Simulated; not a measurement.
# Counting the atoms in a cell of TlS

TlS (space group Immm, No. 71), with a = 3.965 Å, b = 3.985 Å and c = 5.971 Å. This is the relaxed structure, by PBEsol.

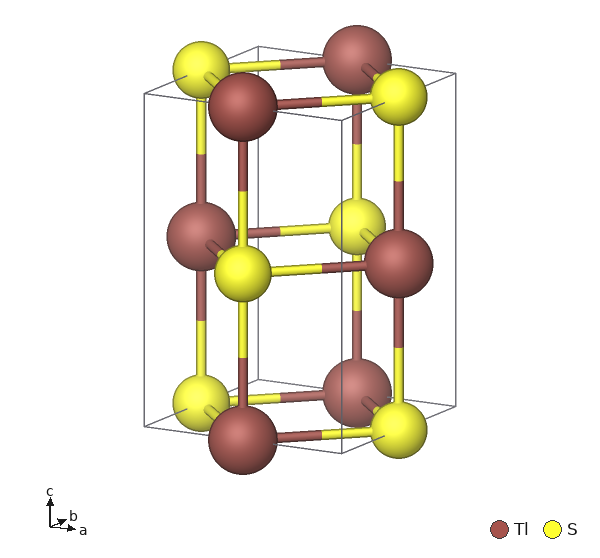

The picture shows more atoms than one cell owns: a corner is shared by eight cells, an edge by four and a face by two. That gives:

```
element       place  drawn  share of each  atoms
     Tl  on an edge      4            1/4      1
     Tl   on a face      2            1/2      1
      S  on an edge      4            1/4      1
      S   on a face      2            1/2      1
```

So the cell holds 2 Tl and 2 S, which is two formula units of TlS.

Its volume is 94.34 Å³ and the atoms in it weigh 472.88 u, so the density is 472.88 × 1.6605 / 94.34 = 8.32 g/cm³.

Whether TlS takes this structure at room conditions isn't tested here.

The run (cell relaxation, PBEsol, TlS, 8 atoms, k-mesh 10×8×4, cutoff 420 eV) took 4.8 min on 4 threads of Arm Neoverse V1, shared host.
